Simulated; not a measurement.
# PHSe (triplet): wB97M-V, B2PLYP over vertical spin and charge gaps, def2-QZVPP

Aim: run PHSe (triplet) with these functionals over vertical spin and charge gaps, and hold them against the top wave-function level at the same points.

Computed with an electronic-structure code, Gaussian basis. Level: def2-QZVPP, all electrons in the functionals, frozen cores in the correlation of double hybrids and RPA.

Plan: wB97M-V, B2PLYP, at charge 0, triplet; charge 0, singlet; charge 0, quintet; charge 1, doublet; charge 1, quartet.

10 further runs of the same task are left out: 10 set aside as unsound or not needed.

### 1 The system

The geometry is a PBE0/def2-TZVP stationary point (not a proven minimum). No spin-orbit coupling is included. The filled d shell of Se may be among the frozen orbitals whatever the setting's name suggests; the logs give the count.

3 atoms, charge 0, spin multiplicity 3.

Atoms are counted from 1 here; the program's logs count them from 0.

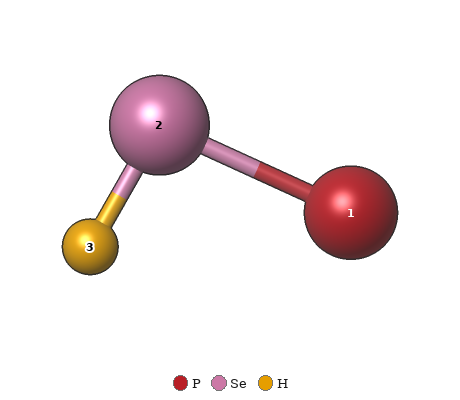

The structure; phosphorus red, selenium pink, hydrogen amber; atoms are numbered from 1 in the order of the file.

No dispersion term is added; wB97M-V holds VV10 nonlocal correlation.

The geometry shown and the zero of energy belong to the point charge 0, triplet. The yardstick, RCCSD(T), and other wave-function levels (R restricted, U unrestricted, valence and pair active spaces) come from earlier runs.

### 2 wB97M-V, charge 0, triplet

Contents of in.yaml:

```yaml
crystal:
  periodic: [false, false, false]
  atoms:
    - {symbol: P, position_ang: [0.000000, 0.024027, 1.600147]}
    - {symbol: Se, position_ang: [0.000000, -0.027761, -0.617722]}
    - {symbol: H, position_ang: [0.000000, 1.436377, -0.781072]}
basis:
  gaussian: {orbitals: "def2-QZVPP.json"}
magnetization: {spin_polarized: true, initial_magnetization: 2}
hamiltonian: {xc: {name: wB97M-V}}
output: {orbitals: {seedname: orbitals}}
```

On the command line:

```console
$ dft run in.yaml --threads 1 --pin off --events-out ev --progress --plain --max-ram 2393MiB
```

Log, shortened:

```text
Functional definition: wB97M-V
  name "wB97M-V"
  cite "Mardirossian & Head-Gordon, J. Chem. Phys. 144, 214110 (2016) doi:10.1063/1.4952647"
  cite "Becke, J. Chem. Phys. 107, 8554 (1997) doi:10.1063/1.475007"
  cite "Vydrov & Van Voorhis, J. Chem. Phys. 133, 244103 (2010) doi:10.1063/1.3521275"
  # Of w^i u^j: cxij and so on, Table III.
[...]
  gx(w, u) = 1 - cx + cx01*u + cx10*w
  gss(w, u) = css00 + css04*u^4 + css10*w + css20*w^2 + css43*w^4*u^3
  gos(w, u) = cos00 + cos10*w + (cos20 + cos21*u)*w^2 + (cos60 + cos61*u)*w^6
[...]
      + integral(e_c_pw_mod_opposite_spin*gos(b97_w_opposite, b97_u_opposite)) + vv10(b, c)
941 factors; their error is unknown
159 factors; integrals over basis functions are off by at most 6.7e-5 eV
[...]
mean field -74650.87947334 eV, -2743.3692204617 hartree, gradient 3.8e-5 eV, S^2 2.005796; 0 other end points of the search recorded, 0 dependent functions left out
reference -74650.87950894 eV, -2743.3692217701 hartree; 26, 24 occupied and 163, 165 virtual orbitals, 941 factors
Total energy: -74650.87950894 eV, -2743.3692217701 hartree
```

Run time: 22 s. Hardware: 1 thread of Arm Neoverse V2, shared host; peak memory 0.58 GiB.

From the report: ⟨S²⟩ of the determinant 2.006 (pure triplet: 2.00).

### 3 wB97M-V, charge 0, singlet

in.yaml, as its differences from that of step 2:

```diff
@@ -8,3 +8,3 @@
   gaussian: {orbitals: "def2-QZVPP.json"}
-magnetization: {spin_polarized: true, initial_magnetization: 2}
+magnetization: {spin_polarized: true, initial_magnetization: 0}
 hamiltonian: {xc: {name: wB97M-V}}
```

The command is unchanged.

Log, shortened:

```text
Functional definition: wB97M-V
  name "wB97M-V"
  cite "Mardirossian & Head-Gordon, J. Chem. Phys. 144, 214110 (2016) doi:10.1063/1.4952647"
  cite "Becke, J. Chem. Phys. 107, 8554 (1997) doi:10.1063/1.475007"
  cite "Vydrov & Van Voorhis, J. Chem. Phys. 133, 244103 (2010) doi:10.1063/1.3521275"
  # Of w^i u^j: cxij and so on, Table III.
[...]
  gx(w, u) = 1 - cx + cx01*u + cx10*w
  gss(w, u) = css00 + css04*u^4 + css10*w + css20*w^2 + css43*w^4*u^3
  gos(w, u) = cos00 + cos10*w + (cos20 + cos21*u)*w^2 + (cos60 + cos61*u)*w^6
[...]
      + integral(e_c_pw_mod_opposite_spin*gos(b97_w_opposite, b97_u_opposite)) + vv10(b, c)
941 factors; their error is unknown
159 factors; integrals over basis functions are off by at most 6.7e-5 eV
[...]
mean field -74650.69524448 eV, -2743.3624501761 hartree, gradient 1.3e-5 eV, S^2 0.730859; 6 other end points of the search recorded, 0 dependent functions left out
reference -74650.69528025 eV, -2743.3624514906 hartree; 25, 25 occupied and 164, 164 virtual orbitals, 941 factors
Total energy: -74650.69528025 eV, -2743.3624514906 hartree
```

Run time: 95 s. Hardware: 1 thread of Arm Neoverse V2, shared host; peak memory 0.81 GiB.

From the report: ⟨S²⟩ of the determinant 0.731 (pure singlet: 0.00). The determinant is far from a pure spin state, so its energy mixes those of several spin states (harmless only where they are near-degenerate, as at dissociation).

From charge 0, triplet: +0.184 eV.

### 4 wB97M-V, charge 0, quintet

in.yaml, as its differences from that of step 3:

```diff
@@ -8,3 +8,3 @@
   gaussian: {orbitals: "def2-QZVPP.json"}
-magnetization: {spin_polarized: true, initial_magnetization: 0}
+magnetization: {spin_polarized: true, initial_magnetization: 4}
 hamiltonian: {xc: {name: wB97M-V}}
```

Launched as before.

Log, shortened:

```text
Functional definition: wB97M-V
  name "wB97M-V"
  cite "Mardirossian & Head-Gordon, J. Chem. Phys. 144, 214110 (2016) doi:10.1063/1.4952647"
  cite "Becke, J. Chem. Phys. 107, 8554 (1997) doi:10.1063/1.475007"
  cite "Vydrov & Van Voorhis, J. Chem. Phys. 133, 244103 (2010) doi:10.1063/1.3521275"
  # Of w^i u^j: cxij and so on, Table III.
[...]
  gx(w, u) = 1 - cx + cx01*u + cx10*w
  gss(w, u) = css00 + css04*u^4 + css10*w + css20*w^2 + css43*w^4*u^3
  gos(w, u) = cos00 + cos10*w + (cos20 + cos21*u)*w^2 + (cos60 + cos61*u)*w^6
[...]
      + integral(e_c_pw_mod_opposite_spin*gos(b97_w_opposite, b97_u_opposite)) + vv10(b, c)
941 factors; their error is unknown
159 factors; integrals over basis functions are off by at most 6.7e-5 eV
[...]
mean field -74645.67383066 eV, -2743.1779166217 hartree, gradient 8.2e-6 eV, S^2 6.006116; 3 other end points of the search recorded, 0 dependent functions left out
reference -74645.67386449 eV, -2743.1779178649 hartree; 27, 23 occupied and 162, 166 virtual orbitals, 941 factors
Total energy: -74645.67386449 eV, -2743.1779178649 hartree
```

Run time: 68 s. Hardware: 1 thread of Arm Neoverse V2, shared host; peak memory 0.81 GiB.

From the report: ⟨S²⟩ of the determinant 6.006 (pure quintet: 6.00).

From charge 0, triplet: +5.206 eV.

### 5 wB97M-V, charge 1, doublet

in.yaml, as its differences from that of step 4:

```diff
@@ -8,3 +8,4 @@
   gaussian: {orbitals: "def2-QZVPP.json"}
-magnetization: {spin_polarized: true, initial_magnetization: 4}
+total_charge: 1
+magnetization: {spin_polarized: true, initial_magnetization: 1}
 hamiltonian: {xc: {name: wB97M-V}}
```

The command is unchanged.

Log, shortened:

```text
Functional definition: wB97M-V
  name "wB97M-V"
  cite "Mardirossian & Head-Gordon, J. Chem. Phys. 144, 214110 (2016) doi:10.1063/1.4952647"
  cite "Becke, J. Chem. Phys. 107, 8554 (1997) doi:10.1063/1.475007"
  cite "Vydrov & Van Voorhis, J. Chem. Phys. 133, 244103 (2010) doi:10.1063/1.3521275"
  # Of w^i u^j: cxij and so on, Table III.
[...]
  gx(w, u) = 1 - cx + cx01*u + cx10*w
  gss(w, u) = css00 + css04*u^4 + css10*w + css20*w^2 + css43*w^4*u^3
  gos(w, u) = cos00 + cos10*w + (cos20 + cos21*u)*w^2 + (cos60 + cos61*u)*w^6
[...]
      + integral(e_c_pw_mod_opposite_spin*gos(b97_w_opposite, b97_u_opposite)) + vv10(b, c)
941 factors; their error is unknown
159 factors; integrals over basis functions are off by at most 6.7e-5 eV
[...]
mean field -74642.60691739 eV, -2743.0652096380 hartree, gradient 3.2e-5 eV, S^2 0.806461; 3 other end points of the search recorded, 0 dependent functions left out
reference -74642.60695701 eV, -2743.0652110938 hartree; 25, 24 occupied and 164, 165 virtual orbitals, 941 factors
Total energy: -74642.60695701 eV, -2743.0652110938 hartree
```

Wall time 42 s (1 thread of Arm Neoverse V2, shared host); peak memory 0.6 GiB.

From the report: ⟨S²⟩ of the determinant 0.806 (pure doublet: 0.75).

From charge 0, triplet: +8.273 eV.

### 6 wB97M-V, charge 1, quartet

in.yaml, as its differences from that of step 5:

```diff
@@ -9,3 +9,3 @@
 total_charge: 1
-magnetization: {spin_polarized: true, initial_magnetization: 1}
+magnetization: {spin_polarized: true, initial_magnetization: 3}
 hamiltonian: {xc: {name: wB97M-V}}
```

Launched as before.

Log, shortened:

```text
Functional definition: wB97M-V
  name "wB97M-V"
  cite "Mardirossian & Head-Gordon, J. Chem. Phys. 144, 214110 (2016) doi:10.1063/1.4952647"
  cite "Becke, J. Chem. Phys. 107, 8554 (1997) doi:10.1063/1.475007"
  cite "Vydrov & Van Voorhis, J. Chem. Phys. 133, 244103 (2010) doi:10.1063/1.3521275"
  # Of w^i u^j: cxij and so on, Table III.
[...]
  gx(w, u) = 1 - cx + cx01*u + cx10*w
  gss(w, u) = css00 + css04*u^4 + css10*w + css20*w^2 + css43*w^4*u^3
  gos(w, u) = cos00 + cos10*w + (cos20 + cos21*u)*w^2 + (cos60 + cos61*u)*w^6
[...]
      + integral(e_c_pw_mod_opposite_spin*gos(b97_w_opposite, b97_u_opposite)) + vv10(b, c)
941 factors; their error is unknown
159 factors; integrals over basis functions are off by at most 6.7e-5 eV
[...]
mean field -74640.83411315 eV, -2743.0000602839 hartree, gradient 1.1e-5 eV, S^2 3.755873; 1 other end points of the search recorded, 0 dependent functions left out
reference -74640.83415210 eV, -2743.0000617152 hartree; 26, 23 occupied and 163, 166 virtual orbitals, 941 factors
Total energy: -74640.83415210 eV, -2743.0000617152 hartree
```

Wall time 31 s (1 thread of Arm Neoverse V2, shared host); peak memory 0.6 GiB.

From the report: ⟨S²⟩ of the determinant 3.756 (pure quartet: 3.75).

From charge 0, triplet: +10.045 eV.

### 7 B2PLYP, charge 0, triplet

Contents of in.yaml:

```yaml
crystal:
  periodic: [false, false, false]
  atoms:
    - {symbol: P, position_ang: [0.000000, 0.024027, 1.600147]}
    - {symbol: Se, position_ang: [0.000000, -0.027761, -0.617722]}
    - {symbol: H, position_ang: [0.000000, 1.436377, -0.781072]}
basis:
  gaussian: {orbitals: "def2-QZVPP.json"}
magnetization: {spin_polarized: true, initial_magnetization: 2}
hamiltonian: {xc: {name: B2PLYP}}
correlation: {electrons: outside_noble_gas}
```

Same command.

Log, shortened:

```text
Functional definition: B2PLYP
  name "B2PLYP"
  cite "Grimme, J. Chem. Phys. 124, 034108 (2006) doi:10.1063/1.2148954"
  cite "Becke, Phys. Rev. A 38, 3098 (1988) doi:10.1103/PhysRevA.38.3098"
  cite "Lee, Yang & Parr, Phys. Rev. B 37, 785 (1988) doi:10.1103/PhysRevB.37.785"
[...]
1187 factors; integrals over basis functions are off by at most 1.2e-3 eV
[...]
mean field -74638.21324831 eV, -2742.9037452775 hartree, gradient 4.5e-6 eV, S^2 2.013910; 0 other end points of the search recorded, 0 dependent functions left out
19 core orbitals not correlated: weight in the atoms' cores, before any rotation towards them, 1.000 or more for the frozen orbitals, at most 0.000 for the correlated occupied ones
reference -74638.21337340 eV, -2742.9037498743 hartree; 7, 5 occupied and 163, 165 virtual orbitals, 1187 factors
second order -9.52762396 eV of doubles, -0.00000000 eV of singles
Total energy: -74640.78583187 eV, -2742.9982859794 hartree
```

It took 13 s on 1 thread of Arm Neoverse V2, shared host; peak memory 0.49 GiB.

From the report: ⟨S²⟩ of the determinant 2.014 (pure triplet: 2.00).

### 8 B2PLYP, charge 0, singlet

in.yaml, as its differences from that of step 7:

```diff
@@ -8,3 +8,3 @@
   gaussian: {orbitals: "def2-QZVPP.json"}
-magnetization: {spin_polarized: true, initial_magnetization: 2}
+magnetization: {spin_polarized: true, initial_magnetization: 0}
 hamiltonian: {xc: {name: B2PLYP}}
```

The command is unchanged.

Log, shortened:

```text
Functional definition: B2PLYP
  name "B2PLYP"
  cite "Grimme, J. Chem. Phys. 124, 034108 (2006) doi:10.1063/1.2148954"
  cite "Becke, Phys. Rev. A 38, 3098 (1988) doi:10.1103/PhysRevA.38.3098"
  cite "Lee, Yang & Parr, Phys. Rev. B 37, 785 (1988) doi:10.1103/PhysRevB.37.785"
[...]
1187 factors; integrals over basis functions are off by at most 1.2e-3 eV
[...]
mean field -74638.01795953 eV, -2742.8965685471 hartree, gradient 1.2e-6 eV, S^2 0.921107; 5 other end points of the search recorded, 0 dependent functions left out
19 core orbitals not correlated: weight in the atoms' cores, before any rotation towards them, 1.000 or more for the frozen orbitals, at most 0.000 for the correlated occupied ones
reference -74638.01808289 eV, -2742.8965730805 hartree; 6, 6 occupied and 164, 164 virtual orbitals, 1187 factors
second order -9.63363456 eV of doubles, -0.00000000 eV of singles
Total energy: -74640.61916422 eV, -2742.9921610563 hartree
```

It took 39 s on 1 thread of Arm Neoverse V2, shared host; peak memory 0.56 GiB.

From the report: ⟨S²⟩ of the determinant 0.921 (pure singlet: 0.00). The determinant is far from a pure spin state, so its energy mixes those of several spin states (harmless only where they are near-degenerate, as at dissociation).

From charge 0, triplet: +0.167 eV.

### 9 B2PLYP, charge 0, quintet

in.yaml, as its differences from that of step 8:

```diff
@@ -8,3 +8,3 @@
   gaussian: {orbitals: "def2-QZVPP.json"}
-magnetization: {spin_polarized: true, initial_magnetization: 0}
+magnetization: {spin_polarized: true, initial_magnetization: 4}
 hamiltonian: {xc: {name: B2PLYP}}
```

Launched as before.

Log, shortened:

```text
Functional definition: B2PLYP
  name "B2PLYP"
  cite "Grimme, J. Chem. Phys. 124, 034108 (2006) doi:10.1063/1.2148954"
  cite "Becke, Phys. Rev. A 38, 3098 (1988) doi:10.1103/PhysRevA.38.3098"
  cite "Lee, Yang & Parr, Phys. Rev. B 37, 785 (1988) doi:10.1103/PhysRevB.37.785"
[...]
1187 factors; integrals over basis functions are off by at most 1.2e-3 eV
[...]
mean field -74633.21489427 eV, -2742.7200591543 hartree, gradient 4.2e-6 eV, S^2 6.011388; 4 other end points of the search recorded, 0 dependent functions left out
19 core orbitals not correlated: weight in the atoms' cores, before any rotation towards them, 1.000 or more for the frozen orbitals, at most 0.000 for the correlated occupied ones
reference -74633.21501853 eV, -2742.7200637209 hartree; 8, 4 occupied and 162, 166 virtual orbitals, 1187 factors
second order -8.79788907 eV of doubles, -0.00000000 eV of singles
Total energy: -74635.59044858 eV, -2742.8073591651 hartree
```

Wall time 30 s (1 thread of Arm Neoverse V2, shared host); peak memory 0.54 GiB.

From the report: ⟨S²⟩ of the determinant 6.011 (pure quintet: 6.00).

From charge 0, triplet: +5.195 eV.

### 10 B2PLYP, charge 1, doublet

in.yaml, as its differences from that of step 9:

```diff
@@ -8,3 +8,4 @@
   gaussian: {orbitals: "def2-QZVPP.json"}
-magnetization: {spin_polarized: true, initial_magnetization: 4}
+total_charge: 1
+magnetization: {spin_polarized: true, initial_magnetization: 1}
 hamiltonian: {xc: {name: B2PLYP}}
```

Launched as before.

Log, shortened:

```text
Functional definition: B2PLYP
  name "B2PLYP"
  cite "Grimme, J. Chem. Phys. 124, 034108 (2006) doi:10.1063/1.2148954"
  cite "Becke, Phys. Rev. A 38, 3098 (1988) doi:10.1103/PhysRevA.38.3098"
  cite "Lee, Yang & Parr, Phys. Rev. B 37, 785 (1988) doi:10.1103/PhysRevB.37.785"
[...]
1187 factors; integrals over basis functions are off by at most 1.2e-3 eV
[...]
mean field -74629.99241398 eV, -2742.6016351879 hartree, gradient 2.7e-6 eV, S^2 0.940466; 4 other end points of the search recorded, 0 dependent functions left out
19 core orbitals not correlated: weight in the atoms' cores, before any rotation towards them, 1.000 or more for the frozen orbitals, at most 0.000 for the correlated occupied ones
reference -74629.99254052 eV, -2742.6016398381 hartree; 6, 5 occupied and 164, 165 virtual orbitals, 1187 factors
second order -9.38604353 eV of doubles, -0.00000000 eV of singles
Total energy: -74632.52677227 eV, -2742.6947711373 hartree
```

Run time: 27 s. Hardware: 1 thread of Arm Neoverse V2, shared host; peak memory 0.5 GiB.

From the report: ⟨S²⟩ of the determinant 0.940 (pure doublet: 0.75).

From charge 0, triplet: +8.259 eV.

### 11 B2PLYP, charge 1, quartet

in.yaml, as its differences from that of step 10:

```diff
@@ -9,3 +9,3 @@
 total_charge: 1
-magnetization: {spin_polarized: true, initial_magnetization: 1}
+magnetization: {spin_polarized: true, initial_magnetization: 3}
 hamiltonian: {xc: {name: B2PLYP}}
```

The command is unchanged.

Log, shortened:

```text
Functional definition: B2PLYP
  name "B2PLYP"
  cite "Grimme, J. Chem. Phys. 124, 034108 (2006) doi:10.1063/1.2148954"
  cite "Becke, Phys. Rev. A 38, 3098 (1988) doi:10.1103/PhysRevA.38.3098"
  cite "Lee, Yang & Parr, Phys. Rev. B 37, 785 (1988) doi:10.1103/PhysRevB.37.785"
[...]
1187 factors; integrals over basis functions are off by at most 1.2e-3 eV
[...]
mean field -74628.55858945 eV, -2742.5489431085 hartree, gradient 7.0e-6 eV, S^2 3.768598; 2 other end points of the search recorded, 0 dependent functions left out
19 core orbitals not correlated: weight in the atoms' cores, before any rotation towards them, 1.000 or more for the frozen orbitals, at most 0.000 for the correlated occupied ones
reference -74628.55871511 eV, -2742.5489477263 hartree; 7, 4 occupied and 163, 166 virtual orbitals, 1187 factors
second order -7.90919993 eV of doubles, -0.00000000 eV of singles
Total energy: -74630.69419909 eV, -2742.6274253151 hartree
```

Wall time 14 s (1 thread of Arm Neoverse V2, shared host); peak memory 0.49 GiB.

From the report: ⟨S²⟩ of the determinant 3.769 (pure quartet: 3.75).

From charge 0, triplet: +10.092 eV.

### 12 The comparison

No level is safe as a reference over these points; RCCSD(T) serves as a yardstick only. It comes from earlier runs at the same points. Energies in eV, counted from charge 0, triplet; blanks weren't run or aren't comparable.

```tsv
level	triplet to singlet	triplet to quintet	ionisation to the doublet cation	ionisation to the quartet cation
RCCSD(T)	0.353	5.152	8.239	10.108
wB97M-V	0.184	5.206	8.273	10.045
B2PLYP	0.167	5.195	8.259	10.092
```

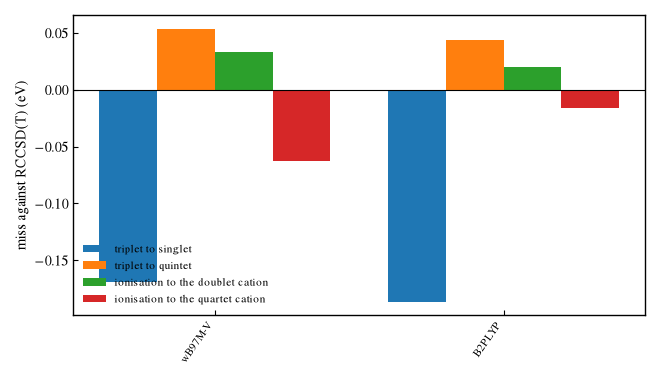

Misses of the gaps against RCCSD(T).

Largest miss and mean time a point (RCCSD(T) took 17 min a point; shared hosts):

```tsv
level	largest miss (eV)	where	time a point
wB97M-V	-0.169	triplet to singlet	51 s
B2PLYP	-0.186	triplet to singlet	24 s
```

### 13 Summary of results

| quantity | value |
| --- | --- |
| triplet to singlet, RCCSD(T) | 0.353 eV |
| triplet to quintet, RCCSD(T) | 5.152 eV |
| ionisation to the doublet cation, RCCSD(T) | 8.239 eV |
| ionisation to the quartet cation, RCCSD(T) | 10.108 eV |
| largest miss, wB97M-V | -0.169 eV (triplet to singlet) |
| largest miss, B2PLYP | -0.186 eV (triplet to singlet) |

In words: Of the functionals, wB97M-V keep the smallest largest miss at the points compared (at most 0.169 eV) and B2PLYP strays most (0.186 eV, at triplet to singlet). wB97M-V, B2PLYP clearly break the spin symmetry at some points (⟨S²⟩ up to 0.92 above the pure value), so energy there is bought with a mixed spin. Functionals and the yardstick converge differently with the basis, so part of each miss in def2-QZVPP is the basis. The yardstick itself may be off where one determinant is a poor start.
